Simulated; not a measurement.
## RaF2: what the settings do to the optical spectrum

How far do the settings move the optical read-outs of RaF2? The cell comes from an older database entry, whose edges can differ from later determinations, mostly by under a per cent.

Program: an electronic-structure code. Level of theory: DFT, PBE, plane-wave PAW, default files, scalar-relativistic, independent-particle optical response without local fields. Results are calculated unless marked as measured.

The database entry behind the starting cell is an old determination (1936), so it need not match the best structure at ambient conditions.

### 1. Set-up

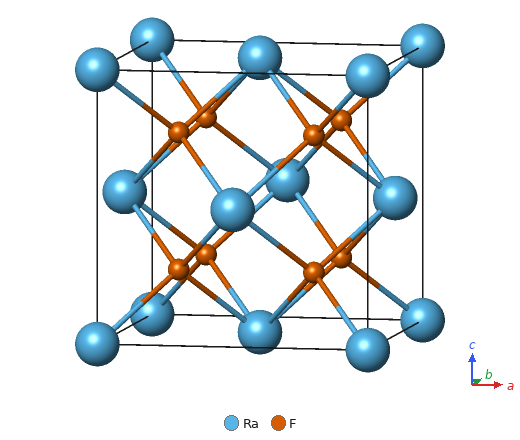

The cell as given, slightly off an axis (radium blue, fluorine orange). This picture shows the conventional cell, with its axes. Some periodic images of atoms are drawn too.

### 2. Spectrum

The spectrum is a sum over vertical transitions between filled and empty bands at the fixed density, so many empty bands are needed.

input.yaml reads:

```yaml
crystal:
  lattice:
    - [0.0, 3.184, 3.184]
    - [3.184, 0.0, 3.184]
    - [3.184, 3.184, 0.0]
  atoms:
    - { symbol: Ra, position: [0.0, 0.0, 0.0] }
    - { symbol: F, position: [0.75, 0.75, 0.75] }
    - { symbol: F, position: [0.25, 0.25, 0.25] }
kpoints:
  mp_grid: { grid: [6, 6, 6] }
scf:
  occupations: { method: fixed }
hamiltonian:
  xc: pbe
  pseudopotentials: { kind: paw }
output:
  optics:
    e_range: [0, 20]
    de: 0.05
    sigma: 0.1
    nscf_kmesh: { grid: [8, 8, 8] }
    bands: { spectra_wanted_up_to: 20 }
```

Command:

```bash
$ dft run input.yaml --threads 4 --pin off --max-ram 8192MiB --backend cpu --events-out ev --progress --plain --runs-dir out
```

Numbers of over 12 decimals in the logs are rounded to 6 here.

What it wrote:

```text
[...]
Crystal: 3 atoms, lattice volume = 64.558 Å³
Basis set: ecut = 540 eV, 1837 PW (Γ)
Bands: 21, of which v1, the nominal top of the filled ones, is band 17 counted from 1 (16 counted from 0)
[...]
Space group: Fm-3m (ITA 225), of the structure as read, at distance tolerance 4.0e-5 Å
k-points: 16 of 216
[...]
preconditioner: auto → none  [insulator: Δε(μ)=2.566 eV  Ē_g=12.958 eV  n_scr=14 (ndim 8)  ℏωp=21.7 eV  f_vac=0.027  ε∞_Penn≈3.8]
[...]
SCF 1 converged in 11 iterations: F = -16980.713627 eV  dr2 = 1.85e-13
[...]
SCF converged after 11 iterations
Free energy (F): -16980.713627 eV
[...]
Fermi energy:    4.758310 eV
[...]
(head of the table of spectra)
# eps_inf(xx yy zz) = 2.601491 2.601491 2.601491
# eps_inf_bands = all
# eps_inf_summed_bands(xx yy zz) = 2.532689 2.532689 2.532689
# eps_inf_completed(xx yy zz) = 2.601491 2.601491 2.601491
# k_sum = mesh_cells
# eps2_relative_error = 0.0009
# eps_inf_relative_error = 0.0038
# f_sum_n_eff(xx yy zz) = 26.609078 26.609078 26.609078 of n_electrons = 34.000000
# f_sum_n_eff_momentum_only(xx yy zz) = 13.300894 13.300894 13.300894
# n_bands = 47
# n_bands_set_by = photon_energy
# valid_up_to_ev = 30.611129
# evaluated_top_ev = 93.650000
# all_electron_strengths = true
# band_completion = completed
# lanczos_steps = 9
# wanted_up_to_ev = 20.000000
# change_inside_cells = 0.0003 (estimated)
```

It took 8.8 s on 4 threads of Intel Xeon Platinum 8488C (Sapphire Rapids), shared host; peak memory 0.94 GiB; 33 s of CPU time.

Read-outs, printed or worked out from the files:

- electronic dielectric constant ε∞, mean over x, y and z (by symmetry where fewer were run): 2.601
- absorption onset, first axis (α over 10⁴ cm⁻¹, or the direct gap if that lies higher): 6.234 eV
- main peak of Im epsilon, first axis: 9.975 eV
- least direct gap on the mesh: 6.234 eV
- bands summed: 47
- spectra valid up to: 30.61 eV
- program's estimate of the k-sum error in Im epsilon: 0.09 %
- electrons in the f-sum: 26.61

The Im ε, any direction has structure finer than the step of the table below, so its rows give means over 1 eV, whole bins alone (the curve runs from 0 to 20 eV). Peaks (eV: height): 9.9: 4.18, 10.7: 3.30, 13.3: 3.48, 14.3: 3.64, 16.5: 4.12, 17.1: 3.36, 19.1: 2.76.

Table of Im ε, any direction by photon energy; means over each step:

| photon energy (eV) | Im ε, any direction |
| --- | --- |
| 5 | 0 |
| 6 | 0.0544 |
| 7 | 0.472 |
| 8 | 0.928 |
| 9 | 1.14 |
| 10 | 3.17 |
| 11 | 2.73 |
| 12 | 1.17 |
| 13 | 2.63 |
| 14 | 3.18 |
| 15 | 1.47 |
| 16 | 2.95 |
| 17 | 2.95 |
| 18 | 1.01 |
| 19 | 2.35 |

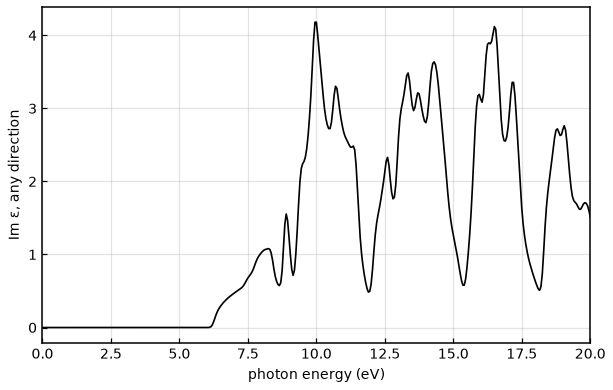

Im ε, any direction, plotted against photon energy.

### 3. Functional LDA

The cell stays as it is, so only the potential changes with the functional.

This step: DFT, LDA, plane-wave PAW, default files, scalar-relativistic, independent-particle optical response without local fields.

input.yaml, as its differences from that of step 2:

```diff
@@ -14,3 +14,3 @@
 hamiltonian:
-  xc: pbe
+  xc: lda
   pseudopotentials: { kind: paw }
```

What it wrote:

```text
[...]
Crystal: 3 atoms, lattice volume = 64.558 Å³
Basis set: ecut = 540 eV, 1837 PW (Γ)
Bands: 21, of which v1, the nominal top of the filled ones, is band 17 counted from 1 (16 counted from 0)
[...]
k-points: 16 of 216
[...]
SCF 1 converged in 10 iterations: F = -16600.886619 eV  dr2 = 8.10e-12
[...]
SCF converged after 10 iterations
Free energy (F): -16600.886619 eV
[...]
Fermi energy:    4.342924 eV
[...]
(head of the table of spectra)
# eps_inf(xx yy zz) = 2.669076 2.669076 2.669076
# eps_inf_bands = all
# eps_inf_summed_bands(xx yy zz) = 2.600272 2.600272 2.600272
# eps_inf_completed(xx yy zz) = 2.669076 2.669076 2.669076
# k_sum = mesh_cells
# eps2_relative_error = 0.0008
# eps_inf_relative_error = 0.0038
# f_sum_n_eff(xx yy zz) = 26.632283 26.632283 26.632283 of n_electrons = 34.000000
# f_sum_n_eff_momentum_only(xx yy zz) = 13.376800 13.376800 13.376800
# n_bands = 47
# n_bands_set_by = photon_energy
# valid_up_to_ev = 30.344049
# evaluated_top_ev = 93.250000
# all_electron_strengths = true
# band_completion = completed
# lanczos_steps = 9
# wanted_up_to_ev = 20.000000
# change_inside_cells = 0.0003 (estimated)
```

Wall time 9.3 s (4 threads); peak memory 0.94 GiB; 34 s of CPU time.

Numbers from this step:

```
electronic dielectric constant ε∞, mean over x, y and z (by symmetry where fewer were run) : 2.669
absorption onset, first axis (α over 10⁴ cm⁻¹, or the direct gap if that lies higher)      : 5.895 eV
main peak of Im epsilon, first axis                                                        : 9.817 eV
least direct gap on the mesh                                                               : 5.895 eV
spectra valid up to                                                                        : 30.34 eV
program's estimate of the k-sum error in Im epsilon                                        : 0.08 %
electrons in the f-sum                                                                     : 26.63
```

The Im ε has structure finer than the step of the table below, so its rows give means over 1 eV, whole bins alone (the curve runs from 0 to 20 eV). Peaks (eV: height): base run 9.9: 4.18, 10.7: 3.30, 13.3: 3.48, 14.3: 3.64, 16.5: 4.12, 17.1: 3.36, 19.1: 2.76; functional LDA 8.7: 1.67, 9.8: 4.18, 10.6: 3.35, 13.9: 3.91, 16.2: 4.11, 16.9: 3.30, 18.9: 2.71.

The runs together. The Im ε by photon energy; means over each step:

| photon energy (eV) | base run | functional LDA |
| --- | --- | --- |
| 5 | 0 | 0 |
| 6 | 0.0544 | 0.192 |
| 7 | 0.472 | 0.645 |
| 8 | 0.928 | 0.928 |
| 9 | 1.14 | 1.51 |
| 10 | 3.17 | 3.28 |
| 11 | 2.73 | 2.56 |
| 12 | 1.17 | 1.27 |
| 13 | 2.63 | 2.95 |
| 14 | 3.18 | 3.40 |
| 15 | 1.47 | 1.28 |
| 16 | 2.95 | 3.43 |
| 17 | 2.95 | 2.37 |
| 18 | 1.01 | 1.18 |
| 19 | 2.35 | 2.16 |

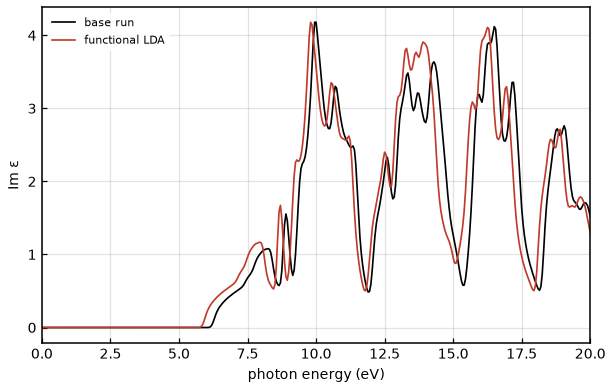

Im ε against photon energy.

ε∞ goes from 2.60 to 2.67, the least direct gap goes from 6.23 to 5.89 eV, the onset goes from 6.23 to 5.89 eV and the main peak goes from 9.97 to 9.82 eV, at about the same cost.

### 4. Functional r2SCAN

The geometry of step 2 again, with the functional changed.

One rung up from the GGA: a meta-GGA.

This step: DFT, r2SCAN, plane-wave PAW, default files, scalar-relativistic, independent-particle optical response without local fields.

input.yaml, as its differences from that of step 3:

```diff
@@ -14,3 +14,3 @@
 hamiltonian:
-  xc: lda
+  xc: r2scan
   pseudopotentials: { kind: paw }
```

Total energies of two functionals don't compare.

What it wrote:

```text
[...]
Crystal: 3 atoms, lattice volume = 64.558 Å³
Basis set: ecut = 540 eV, 1837 PW (Γ), exchange–correlation on 160×160×160 points (64 copies of the dense FFT grid, shifted against one another)
Bands: 21, of which v1, the nominal top of the filled ones, is band 17 counted from 1 (16 counted from 0)
[...]
k-points: 16 of 216
[...]
SCF 1 converged in 10 iterations: F = -16993.355746 eV  dr2 = 2.50e-12
[...]
SCF converged after 10 iterations
Free energy (F): -16993.355746 eV
[...]
Fermi energy:    4.251974 eV
[...]
(head of the table of spectra)
# eps_inf(xx yy zz) = 2.451687 2.451687 2.451687
# eps_inf_bands = all
# eps_inf_summed_bands(xx yy zz) = 2.378982 2.378982 2.378982
# eps_inf_completed(xx yy zz) = 2.451687 2.451687 2.451687
# k_sum = mesh_cells
# eps2_relative_error = 0.0009
# eps_inf_relative_error = 0.0038
# f_sum_n_eff(xx yy zz) = 27.079562 27.079562 27.079562 of n_electrons = 34.000000
# f_sum_n_eff_momentum_only(xx yy zz) = 12.474644 12.474644 12.474644
# n_bands = 46
# n_bands_set_by = photon_energy
# valid_up_to_ev = 30.816536
# evaluated_top_ev = 93.900000
# all_electron_strengths = true
# band_completion = completed
# lanczos_steps = 9
# wanted_up_to_ev = 20.000000
# change_inside_cells = 0.0002 (estimated)
```

It took 14 s on 4 threads; peak memory 1.1 GiB.

Read-outs, printed or worked out from the files:

| Item | Value |
| --- | --- |
| electronic dielectric constant ε∞, mean over x, y and z (by symmetry where fewer were run) | 2.452 |
| absorption onset, first axis (α over 10⁴ cm⁻¹, or the direct gap if that lies higher) | 6.825 eV |
| main peak of Im epsilon, first axis | 14.68 eV |
| least direct gap on the mesh | 6.825 eV |
| bands summed | 46 |
| spectra valid up to | 30.82 eV |
| program's estimate of the k-sum error in Im epsilon | 0.09 % |
| electrons in the f-sum | 27.08 |

The Im ε has structure finer than the step of the table below, so its rows give means over 1 eV, whole bins alone (the curve runs from 0 to 20 eV). Peaks (eV: height): base run 9.9: 4.18, 10.7: 3.30, 13.3: 3.48, 14.3: 3.64, 16.5: 4.12, 17.1: 3.36, 19.1: 2.76; functional r2SCAN 9.3: 1.44, 10.8: 3.86, 13.5: 2.20, 14.7: 4.13, 17.0: 3.94, 18.0: 3.00.

The runs together. The Im ε by photon energy; means over each step:

| photon energy (eV) | base run | functional r2SCAN |
| --- | --- | --- |
| 5 | 0 | 0 |
| 6 | 0.0544 | 0 |
| 7 | 0.472 | 0.190 |
| 8 | 0.928 | 0.664 |
| 9 | 1.14 | 0.924 |
| 10 | 3.17 | 0.984 |
| 11 | 2.73 | 3.15 |
| 12 | 1.17 | 2.13 |
| 13 | 2.63 | 1.10 |
| 14 | 3.18 | 2.73 |
| 15 | 1.47 | 3.03 |
| 16 | 2.95 | 1.13 |
| 17 | 2.95 | 3.38 |
| 18 | 1.01 | 2.43 |
| 19 | 2.35 | 0.947 |

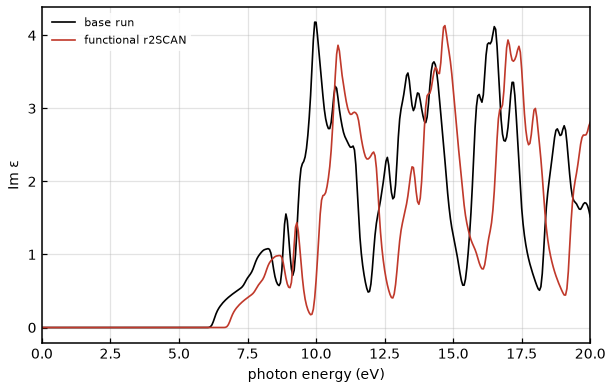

Im ε, plotted against photon energy.

ε∞ goes from 2.60 to 2.45, the least direct gap goes from 6.23 to 6.82 eV, the onset goes from 6.23 to 6.82 eV and the main peak, at 9.97 eV before, now lies at 14.7 eV, at 1.6 times the base run's time.

### 5. Static response with local fields, r2SCAN

Perturbation theory gives the static response with local fields and the functional's kernel, and it needs no empty bands.

This step: DFT, r2SCAN, plane-wave PAW, default files, scalar-relativistic, static field response by perturbation theory with local fields.

input.yaml, the sections that differ from step 4:

```yaml
dielectric: {}
# crystal, kpoints, scf, hamiltonian: as in step 4
# output: removed
```

What it wrote:

```text
[...]
Crystal: 3 atoms, lattice volume = 64.558 Å³
Basis set: ecut = 540 eV, 1837 PW (Γ), exchange–correlation on 160×160×160 points (64 copies of the dense FFT grid, shifted against one another)
Bands: 21, of which v1, the nominal top of the filled ones, is band 17 counted from 1 (16 counted from 0)
[...]
k-points: 30 of 216 (irreducible under 8 space group operations, time reversal used)
[...]
SCF 1 converged in 10 iterations: F = -16993.355746 eV  dr2 = 2.17e-12
[...]
DFPT response loops at Γ: preconditioner auto → none (the input reference at scf.mixing.eps_inf says where Resta's filter doesn't serve); β = 0.50; Broyden in place of MSR1
SCF converged after 10 iterations
Free energy (F): -16993.355746 eV
[...]
Fermi energy:    4.251974 eV
[...]
ε∞ (high-frequency dielectric tensor):
[...]
```

The job ended after 10 s (4 threads; peak memory 1.4 GiB).

Numbers from this step:

* electronic dielectric constant ε∞, mean over x, y and z (by symmetry where fewer were run): 2.305

ε∞ with local fields:

```
2.31 0.00 0.00
0.00 2.31 0.00
0.00 0.00 2.31
```

Diagonal elements. Born, by row:

| atom | Z*xx (e) | Z*yy (e) | Z*zz (e) |
| --- | --- | --- | --- |
| Ra1 | 2.622 | 2.622 | 2.622 |
| F2 | -1.311 | -1.311 | -1.311 |
| F3 | -1.311 | -1.311 | -1.311 |

The ε∞ with local fields is isotropic, 2.31.

### 6. Spin-orbit coupling

Does spin-orbit coupling matter here? It needs spinor wave functions, so it costs several times more.

This step: DFT, PBE, plane-wave PAW, default files, with spin-orbit coupling, independent-particle optical response without local fields.

input.yaml, the sections that differ from step 5:

```yaml
hamiltonian:
  xc: pbe
  pseudopotentials: { kind: paw_fr }
magnetization:
  noncollinear: true
  spin_orbit: true
output:
  optics:
    e_range: [0, 20]
    de: 0.05
    sigma: 0.1
    nscf_kmesh: { grid: [8, 8, 8] }
    bands: { spectra_wanted_up_to: 20 }
# crystal, kpoints, scf: as in step 5
# dielectric: removed
```

What it wrote:

```text
[...]
Crystal: 3 atoms, lattice volume = 64.558 Å³
Basis set: ecut = 540 eV, 1837 PW (Γ)
Bands: 42, of which v1, the nominal top of the filled ones, is band 34 counted from 1 (33 counted from 0)
[...]
k-points: 16 of 216
[...]
SCF 1 converged in 10 iterations: F = -16985.408015 eV  dr2 = 1.36e-12
[...]
SCF converged after 10 iterations
Magnetization: |M| = 0.0000 μB,  M = (+0.0000, +0.0000, +0.0000) μB
[...]
Free energy (F): -16985.408015 eV
[...]
Fermi energy:    4.974236 eV
[...]
(head of the table of spectra)
# eps_inf(xx yy zz) = 2.610099 2.610099 2.610099
# eps_inf_bands = all
# eps_inf_summed_bands(xx yy zz) = 2.537317 2.537317 2.537317
# eps_inf_completed(xx yy zz) = 2.610099 2.610099 2.610099
# k_sum = mesh_cells
# eps2_relative_error = 0.0007
# eps_inf_relative_error = 0.0038
# f_sum_n_eff(xx yy zz) = 26.169197 26.169197 26.169197 of n_electrons = 34.000000
# f_sum_n_eff_momentum_only(xx yy zz) = 13.111345 13.111345 13.111345
# n_bands = 92
# n_bands_set_by = photon_energy
# valid_up_to_ev = 29.321832
# evaluated_top_ev = 94.900000
# all_electron_strengths = true
# band_completion = completed
# lanczos_steps = 9
# wanted_up_to_ev = 20.000000
# change_inside_cells = 0.0003 (estimated)
```

Run time: 68 s. Hardware: 4 threads; peak memory 2.2 GiB; 4.4 min of CPU time.

Read-outs, printed or worked out from the files:

| Property | Result |
| --- | --- |
| electronic dielectric constant ε∞, mean over x, y and z (by symmetry where fewer were run) | 2.610 |
| absorption onset, first axis (α over 10⁴ cm⁻¹, or the direct gap if that lies higher) | 6.140 eV |
| main peak of Im epsilon, first axis | 13.16 eV |
| centre of weight of the strongest loss peak in the window | 16.62 eV |
| least direct gap on the mesh | 6.130 eV |
| bands summed | 92 |
| spectra valid up to | 29.32 eV |
| program's estimate of the k-sum error in Im epsilon | 0.07 % |
| electrons in the f-sum | 26.17 |

The Im ε has structure finer than the step of the table below, so its rows give means over 1 eV, whole bins alone (the curve runs from 0 to 20 eV). Peaks (eV: height): base run 9.9: 4.18, 10.7: 3.30, 13.3: 3.48, 14.3: 3.64, 16.5: 4.12, 17.1: 3.36, 19.1: 2.76; spin-orbit coupling 8.0: 1.13, 10.2: 3.68, 13.2: 5.08, 14.6: 3.22, 16.0: 2.92, 17.9: 1.99.

The runs together. Table of Im ε by photon energy; means over each step:

| photon energy (eV) | base run | spin-orbit coupling |
| --- | --- | --- |
| 5 | 0 | 0 |
| 6 | 0.0544 | 0.0741 |
| 7 | 0.472 | 0.530 |
| 8 | 0.928 | 0.972 |
| 9 | 1.14 | 1.39 |
| 10 | 3.17 | 3.20 |
| 11 | 2.73 | 2.60 |
| 12 | 1.17 | 1.46 |
| 13 | 2.63 | 3.56 |
| 14 | 3.18 | 2.49 |
| 15 | 1.47 | 2.81 |
| 16 | 2.95 | 1.85 |
| 17 | 2.95 | 0.939 |
| 18 | 1.01 | 1.75 |
| 19 | 2.35 | 0.980 |

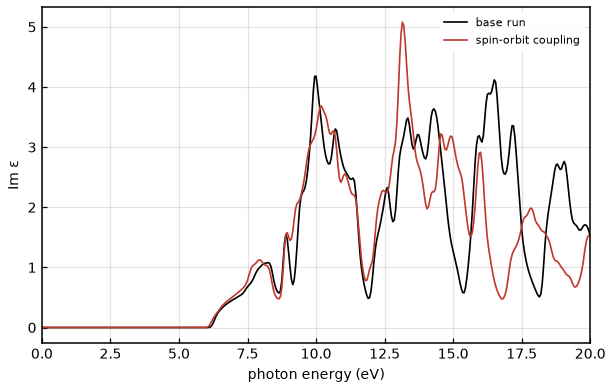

Im ε, plotted against photon energy.

ε∞ goes from 2.60 to 2.61, the least direct gap goes from 6.23 to 6.13 eV, the onset goes from 6.23 to 6.14 eV and the main peak, at 9.97 eV before, now lies at 13.2 eV, at 7.8 times the base run's time.

[end of part 1 of 2]

[Logs are printed without paths, hosts, clocks, repeated set-up lines and the standing remarks that a program may print on its own settings, such as how far it seeks lower states.]

[Hosts, paths, dates, database ids (printed as entryN), source tags and the programs' standing remarks are cut or masked in the printed files.]
